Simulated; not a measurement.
# NbB2 (P6/mmm): exact exchange against the cheap answer (a further series), part 2 of 3

How far do hybrid functionals move NbB2 (P6/mmm) from its cheap description, and at what price?

DFT at several levels, plane waves, PAW. The steps go on from the part before.

## (3) PBE0 form (fraction 0.35)

input.yaml reads:

```yaml
crystal:
  lattice:
    - [3.0742534971, 0.0, 0.0]
    - [-1.5371267486, 2.6623816262, 0.0]
    - [0.0, 0.0, 3.346493432]
  atoms:
    - { symbol: Nb, position: [0.0, 0.0, 0.0] }
    - { symbol: B, position: [0.3333333333, 0.6666666667, 0.5] }
    - { symbol: B, position: [0.6666666667, 0.3333333333, 0.5] }
basis:
  ecutwfc: 420
  ecutrho_ratio: 4
kpoints:
  mp_grid: { grid: [6, 6, 6] }
hamiltonian:
  xc: { exchange: pbe, correlation: pbe, exx: { coeff: 0.35 } }
scf:
  occupations: { method: gaussian, width: 0.05 }
  n_extra_bands: 10
output:
  forces: true
  stress: true
  eigenvalues: true
  populations: true
  dos: { projected: true, de: 0.02 }
```

Launch:

```
dft run input.yaml --threads 4 --pin off --max-ram 8192MiB --backend cpu --events-out ev --progress --plain --runs-dir out
```

The log of the run:

```text
Warning: output.stress: scf.convergence.dr2_threshold = 1e-7 eV (the SCF's general default) is looser than the 3e-10 eV advised for a printed stress (1e-10 eV for each atom of the cell: 3). What an SCF threshold leaves in a stress goes as its square root, and in the free energy as the threshold itself, and one threshold admits the most on a small cell: of the crystals measured, under no hybrid functional and no lock of the moments, on runs that ended without the residual-converged pass, on stresses that held no estimate of that error, the worst erred by over 100 MPa in a component at 1e-7 eV an atom and by under 5 at 1e-10. Set scf.convergence.dr2_threshold to 3e-10 eV or tighter. The threshold is an SCF's pass mark: one that does not reach it within its budget of iterations ends unconverged, or closes short of it on a stop that the run arms, and scf.convergence.dr2_threshold's page says what that costs each kind of run
Warning: output.stress: scf.exx.energy_threshold = 1e-6 eV is looser than the 3e-8 eV advised for a stress under a hybrid functional (1e-8 eV for each atom of the cell: 3). Every SCF of the exchange loop can meet its threshold on dr2 while the loop round them stops early: no threshold on dr2 bounds what that leaves in the stress. Set scf.exx.energy_threshold to 3e-8 eV or tighter. The threshold is the loop's pass mark: a loop that does not reach it within its budget of cycles ends unconverged, and scf.exx.energy_threshold's page has the law
Warning: RAYON_NUM_THREADS=4 ignored (pool sized by the plan → 4); use --threads N
scf.n_extra_bands = 10 over 10 filled bands (N_el = 19.0): the run solves 20 bands
Engine: dft, x86_64-unknown-linux-gnu
Pseudopotentials: kind: paw
Pseudopotential: Nb, paw, valence charge 13, recommended cutoff 420 eV (normal), Nb.paw
Pseudopotential: B, paw, valence charge 3, recommended cutoff 420 eV (normal), B.paw
Functional definition: unnamed
  parameter a_1 = 0.35
  exchange = (1 - a_1)*pbe_x + a_1*exact_x
  correlation = pbe_c
Crystal: 3 atoms, lattice volume = 27.390 Å³
Basis set: ecut = 420 eV, 551 PW (Γ), exchange–correlation on 48×48×48 points (8 copies of the dense FFT grid, shifted against one another)
Bands: 20, of which v1, the nominal top of the filled ones, is band 10 counted from 1 (9 counted from 0)
Symmetry: 24 space group operations
Space group: P6/mmm (ITA 191), of the structure as read, at distance tolerance 3.0e-5 Å
k-points: 28 of 216
Non-local potential: Nb, projectors of the file, l = 0: 3, l = 1: 2, l = 2: 2, l = 3: 1
Non-local potential: B, projectors of the file, l = 0: 2, l = 1: 2, l = 2: 1
PAW form: soft (Blöchl's): semilocal exchange-correlation on the pseudo side does not see the compensation charge
PAW frozen core: Nb, regenerated for the run's functional, and the local potential with it (the file was generated under x = pbe(κ = 0.804, μ = 0.2195149727645171), c = pbe(β = 0.06672455060314922))
PAW frozen core: B, regenerated for the run's functional, and the local potential with it (the file was generated under x = pbe(κ = 0.804, μ = 0.2195149727645171), c = pbe(β = 0.06672455060314922))
PAW one-centre angular grid: Nb, 590 points (default); XC on 64 Gauss nodes
PAW one-centre angular grid: B, 110 points (default); XC on 64 Gauss nodes
Initial density: superposition of atomic densities (neutral atoms: chi_scale 0, normalization atom), corrected by the library's trained network
Initial wavefunctions: pseudopotential atomic-orbital guess
Functional: x = pbe(κ = 0.804, μ = 0.2195149727645171), c = pbe(β = 0.06672455060314922), warm-up for x = 0.65 pbe(κ = 0.804, μ = 0.2195149727645171) + 0.35 exact, c = pbe(β = 0.06672455060314922)
SCF iter   1: F=—  HF=-4866.275531 eV  |F-HF|=—  |Δ(HF+E_count)|=         —  Δρ=3.74e-3  dr2=1.77e-3  ethr=1.77e-3  ⟨swp⟩=7.5  Hψ=2467  notcnv=0
preconditioner: auto → none  [metal: Δε(μ)=0.058 eV  Ē_g=14.306 eV  σ=0.050 eV  W_gap=0.47  n_scr=8 (ndim 8)  ℏωp=23.5 eV  f_vac=0.000  D(μ)=1.61/eV (n_scr^D=20)  sad-step TF]
SCF iter   2: F=—  HF=-4866.275356 eV  |F-HF|=—  |Δ(HF+E_count)|=   1.75e-4  Δρ=2.09e-3  dr2=6.26e-4  ethr=9.33e-6  ⟨swp⟩=3.1  Hψ=968  notcnv=0  defer=10
iter 3 solved again at ethr=2.57e-8 eV; its pass at ethr=3.29e-6 eV (dr2=4.88e-6 eV) is discarded
SCF iter   3: F=—  HF=-4866.275247 eV  |F-HF|=—  |Δ(HF+E_count)|=   1.09e-4  Δρ=1.63e-4  dr2=4.81e-6  ethr=2.57e-8  ⟨swp⟩=3.0  Hψ=1911  notcnv=0  defer=1
SCF iter   4: F=—  HF=-4866.275246 eV  |F-HF|=—  |Δ(HF+E_count)|=   2.23e-7  Δρ=4.10e-5  dr2=4.47e-7  ethr=2.53e-8  ⟨swp⟩=2.0  Hψ=830  notcnv=0
SCF iter   5: F=—  HF=-4866.275246 eV  |F-HF|=—  |Δ(HF+E_count)|=   1.19e-7  Δρ=5.82e-6  dr2=3.35e-9  ethr=2.35e-9  ⟨swp⟩=2.6  Hψ=857  notcnv=0
SCF iter   6: F=-4866.275246 eV  HF=-4866.275246 eV  |F-HF|=7.82e-11  |Δ(HF+E_count)|=   1.07e-9  Δρ=1.37e-6  dr2=1.93e-10  ethr=1.76e-11  ⟨swp⟩=3.0  Hψ=1067  notcnv=0
SCF 1 converged in 6 iterations: F = -4866.275246 eV  dr2 = 1.93e-10
Initial density: handed on by an earlier stage of this run
Initial wavefunctions: those handed on with the density
Functional: x = 0.65 pbe(κ = 0.804, μ = 0.2195149727645171) + 0.35 exact, c = pbe(β = 0.06672455060314922)
Frozen-core exchange: fock
iter 1 solved again at ethr=2.78e-4 eV; its pass at ethr=1.00e-1 eV (dr2=5.29e-2 eV) is discarded
SCF iter   1: F=—  HF=-4869.299758 eV  |F-HF|=—  |Δ(HF+E_count)|=         —  Δρ=1.26e-2  dr2=5.69e-2  ethr=2.78e-4  ⟨swp⟩=3.6  Hψ=2397  notcnv=0
preconditioner: auto → none  [insulator: Δε(μ)=0.459 eV  Ē_g=17.824 eV  σ=0.050 eV  W_gap=0.58  n_scr=8 (ndim 8)  ℏωp=23.5 eV  f_vac=0.000  D(μ)=1.23/eV (n_scr^D=8)]
SCF iter   2: F=—  HF=-4869.279085 eV  |F-HF|=—  |Δ(HF+E_count)|=   2.07e-2  Δρ=4.46e-3  dr2=8.46e-3  ethr=2.78e-4  ⟨swp⟩=3.0  Hψ=1244  notcnv=0
[... 4 lines left out ...]
SCF 2 converged in 6 iterations: F = -4869.276288 eV  dr2 = 9.50e-9
hybrid outer 1: dexx = +1.010e-2 eV, tail = 3.65e-3 eV
Frozen-core exchange: fock
[... 1 line left out ...]
preconditioner: auto → none  [insulator: Δε(μ)=0.536 eV  Ē_g=17.789 eV  σ=0.050 eV  W_gap=0.58  n_scr=8 (ndim 8)  ℏωp=23.5 eV  f_vac=0.000  D(μ)=1.23/eV (n_scr^D=8)]
[... 2 lines left out ...]
SCF iter   4: F=-4869.288144 eV  HF=-4869.288161 eV  |F-HF|=1.69e-5  |Δ(HF+E_count)|=   3.08e-4  Δρ=2.63e-4  dr2=2.46e-5  ethr=2.44e-10  ⟨swp⟩=5.0  Hψ=2056  notcnv=0
SCF 3 stopped early in 4 iterations: F = -4869.288144 eV  dr2 = 2.46e-5
hybrid outer 2: dexx = +3.741e-4 eV, tail = 8.04e-5 eV, Δε = 6.88e-2 eV (about 9.10e-3 eV left of the loop's levels)
Frozen-core exchange: fock
SCF iter   1: F=—  HF=-4869.287720 eV  |F-HF|=—  |Δ(HF+E_count)|=         —  Δρ=1.11e-4  dr2=2.41e-5  ethr=1.33e-6  ⟨swp⟩=3.0  Hψ=1157  notcnv=0
preconditioner: auto → none  [insulator: Δε(μ)=0.539 eV  Ē_g=17.783 eV  σ=0.050 eV  W_gap=0.58  n_scr=8 (ndim 8)  ℏωp=23.5 eV  f_vac=0.000  D(μ)=1.23/eV (n_scr^D=8)]
SCF iter   2: F=—  HF=-4869.287718 eV  |F-HF|=—  |Δ(HF+E_count)|=   1.56e-6  Δρ=2.57e-5  dr2=2.07e-5  ethr=1.99e-8  ⟨swp⟩=2.8  Hψ=863  notcnv=0
SCF iter   3: F=—  HF=-4869.288159 eV  |F-HF|=—  |Δ(HF+E_count)|=   4.41e-4  Δρ=5.63e-5  dr2=1.09e-6  ethr=3.88e-10  ⟨swp⟩=4.1  Hψ=1328  notcnv=0
SCF iter   4: F=—  HF=-4869.288159 eV  |F-HF|=—  |Δ(HF+E_count)|=   3.97e-7  Δρ=8.68e-6  dr2=2.50e-7  ethr=3.88e-10  ⟨swp⟩=3.0  Hψ=1094  notcnv=0
SCF iter   5: F=—  HF=-4869.288159 eV  |F-HF|=—  |Δ(HF+E_count)|=   2.56e-9  Δρ=7.38e-7  dr2=2.42e-7  ethr=3.27e-11  ⟨swp⟩=2.1  Hψ=1114  notcnv=0
SCF iter   6: F=—  HF=-4869.288160 eV  |F-HF|=—  |Δ(HF+E_count)|=   1.43e-6  Δρ=1.26e-5  dr2=4.69e-8  ethr=1.00e-12  ⟨swp⟩=4.6  Hψ=1383  notcnv=0
SCF iter   7: F=—  HF=-4869.288160 eV  |F-HF|=—  |Δ(HF+E_count)|=   1.64e-8  Δρ=6.89e-7  dr2=1.34e-8  ethr=1.00e-12  ⟨swp⟩=4.0  Hψ=1328  notcnv=0
Mixer restart at iter 7: flushing history
SCF iter   8: F=-4869.288161 eV  HF=-4869.288161 eV  |F-HF|=1.32e-9  |Δ(HF+E_count)|=   5.34e-8  Δρ=3.22e-6  dr2=2.94e-9  ethr=1.00e-12  ⟨swp⟩=3.8  Hψ=1125  notcnv=0
SCF 4 converged in 8 iterations: F = -4869.288161 eV  dr2 = 2.94e-9
  Residual-converged pass: ⟨swp⟩=1.9  Hψ=664  notcnv=0  max |occ|·‖R‖ = 2.4e-6 eV (tolerance 2.4e-6 eV)  dr2=2.94e-9  dr2_onsite=1.26e-10  max |Δocc| = 6.9e-42
hybrid outer 3: dexx = +1.003e-6 eV, tail = 7.48e-9 eV, Δε = 7.61e-3 eV (about 1.99e-4 eV left of the loop's levels)
hybrid SCF converged: 3 outer / 18 inner (+6 warm-up), last move |dexx| = 1.00e-6 eV, tail = 7.48e-9 eV
Stability not checked: this state was not tested for a lower state beside it, because the functional holds exact exchange (a hybrid, or Hartree-Fock), whose exchange loop this test does not read (fock_operator; see scf.lower_state_search)
Free energy (F): -4869.288161 eV
Frozen-core exchange: fock
Harris-Foulkes:  -4869.288161 eV  (|F-HF|=1.32e-9)
Internal energy: -4869.286628 eV  (E = F + TS)
E sigma→0 (E₀):  -4869.287394 eV
Entropy (-TS):   -0.001533 eV (-0.511 meV/atom)
Fermi energy:    18.944576 eV
--- Per-component energies (eV) ---
  E_band       = -71.746137
  E_kinetic    = 496.915705
  E_local      = -693.356789  (includes V_loc(G=0)·N_el)
  E_nonlocal   = 137.548856
  E_hartree    = 222.411538
  E_xc         = -166.532689
  E_vxc        = -200.775903  (∫ρ·V_xc dr)
  E_exx        = -77.183944  (= α·E_x^exact, valence–valence)
  E_paw        = -3231.565210  (= ΣΔE_a)
  E_vpaw       = -102.533041  (= ΣTr[D̂ρ^β])
  E_aug_tail   = 0.000007  (compensation charges beyond the density's cutoff)
  E_ewald      = -1556.919514
  E_core_change = -0.604588  (= ΣΔE_core)
  E_smearing   = -0.001533  (= −TS)
  E_closure    = 0.000000  (closes the sum)
  Σ components = -4869.288161   (vs F -4869.288161, Δ=0.00e0)
--- Forces (eV/Å), atoms counted from 1 ---
  atom   1  Nb     0.00000000    -0.00000000     0.00000000
  atom   2  B      0.00000000     0.00000000    -0.00000000
  atom   3  B     -0.00000000    -0.00000000     0.00000000
  max |Σ_I F_I| component: 3.70e-17 eV/Å
--- Stress (GPa, compression-positive) ---
       -1.599343       0.000000      -0.000000
        0.000000      -1.599343      -0.000000
       -0.000000      -0.000000      -4.074118
  P = ⅓ Tr σ = -2.4243 GPa (-24.243 kbar)
--- Band table (eV; the first three rows and the last of 28) ---
  k-point 0: bands = ["-43.2100", "-17.4470", "-16.8910", "-16.8910", "1.0479", "12.9363", "12.9800", "12.9800", "14.0128", "21.1616", "21.1616", "23.1501", "23.1501", "24.4110", "24.4110", "24.5893", "28.5550", "29.4769", "35.9938", "35.9938"]
  k-point 1: bands = ["-43.2044", "-17.5558", "-16.8854", "-16.8854", "1.5435", "11.1583", "13.3556", "13.3556", "15.6380", "19.5413", "19.5413", "22.0122", "22.0122", "24.5458", "26.5837", "26.5837", "28.4538", "30.6780", "37.2853", "37.4897"]
  k-point 2: bands = ["-43.1918", "-17.7608", "-16.8696", "-16.8696", "2.7788", "8.9357", "14.4608", "14.4608", "17.3271", "17.3271", "17.8278", "19.5234", "19.5234", "24.4403", "28.2712", "30.0024", "30.0024", "32.6292", "33.9115", "40.7587"]
  k-point 27: bands = ["-43.0522", "-17.5930", "-17.5198", "-17.5198", "5.9458", "5.9458", "10.5783", "12.8456", "12.8456", "22.2351", "24.9690", "24.9690", "25.4079", "25.4079", "25.8085", "29.9897", "29.9897", "31.2913", "36.7632", "36.7632"]
--- Löwdin populations: 3 sites ---
  site symbol       q [e]
     0     Nb     12.3273
     1      B      3.3120
     2      B      3.3120
  spilling = 0.002562 (of n_electrons = 19.000000)
```

It took 22 s on 4 threads of AMD EPYC 7R43 (Zen 3), shared host; peak memory 1 GiB.

This gives: volume 9.130 Å³/atom, pressure -2.42 GPa, no gap.

The density of states, summed over windows 1 eV wide (Fermi level at zero):

```tsv
from	to	total	Nb 4d	B 2p
-7	-6	1.71	0.61	1.01
-6	-5	1.37	0.64	0.68
-5	-4	0.69	0.48	0.20
-4	-3	0.33	0.25	0.08
-3	-2	0.08	0.06	0.02
-2	-1	0.29	0.22	0.06
-1	0	0.57	0.44	0.11
0	1	0.71	0.51	0.16
1	2	1.07	0.76	0.23
2	3	1.10	0.83	0.21
3	4	1.53	1.07	0.33
4	5	1.41	0.91	0.28
5	6	0.76	0.37	0.25
```

Below -7 eV the file holds 2.6 more states, down to its end at -10 eV.

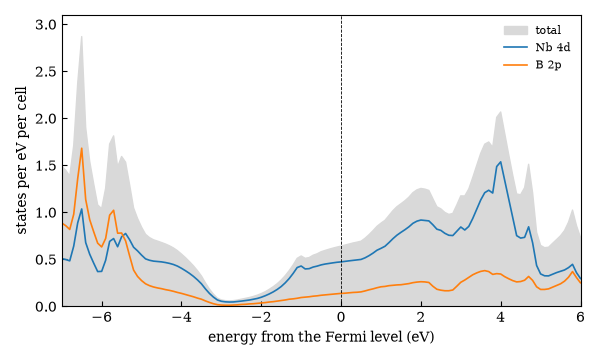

Total and projected density of states, in bins of 0.1 eV; the range shown is -7 to 6 eV.

The projection uses the shells of the potentials' files: it has no valence p orbitals on Nb, so such weight is missing from the shares.

(Part 2 of 3 ends here.)
